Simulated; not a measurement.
# W: valence photoemission at five photon energies

Tungsten (W) (space group Im3̄m, No. 229), with a = 3.165 Å. Computed with PBE (a plane-wave cutoff of 420 eV and 18 × 18 × 18 k-points); the density of states was taken on 24 × 24 × 24 k-points. Each shell's density of states is weighted with its atomic cross section and its angular factor (linearly polarised light, analyser at 0°) and broadened (Gaussian of 0.2 eV, Lorentzian of 0.1 eV growing by 0.08 eV per eV of depth).

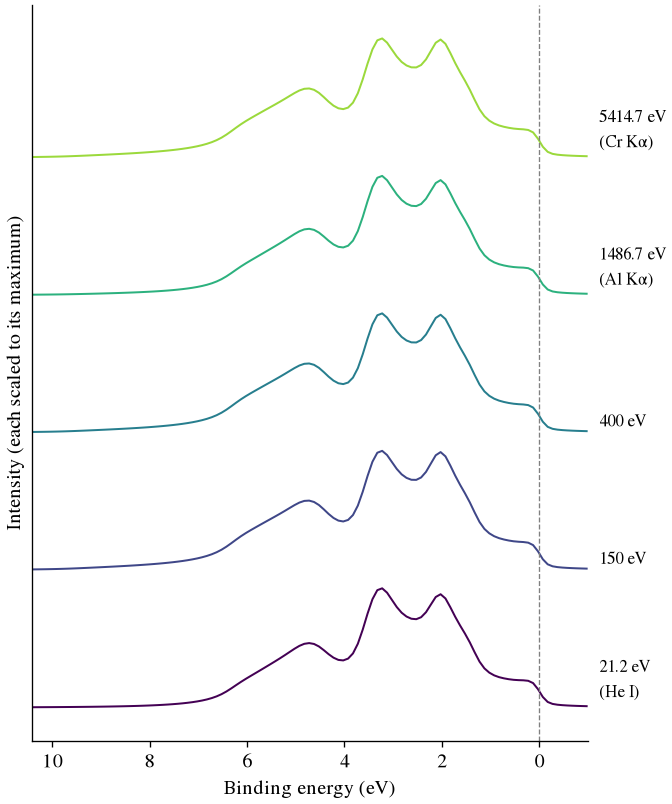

Shares of the plotted intensity:

| photon energy | W 5d (%) | W 6s (%) |
| --- | --- | --- |
| 21.2 eV (He I) | 100 | 0 |
| 150 eV | 91 | 9 |
| 400 eV | 91 | 8 |
| 1486.7 eV (Al Kα) | 96 | 3 |
| 5414.7 eV (Cr Kα) | 91 | 8 |

W 6s gives 0 % of the plotted intensity at 21.2 eV and 8 % at 5414.7 eV.

Measured spectra hold satellites and a background too, and their peaks are shifted by self-energy effects. Spin–orbit coupling is left out; with W it would split and shift some states.

The run (SCF, fields at the nuclei and DOS, PBE, W, 1 atom, k-mesh 18×18×18, cutoff 420 eV, dense mesh 24×24×24) took 5 s on 2 threads of Arm Neoverse V1, shared host.
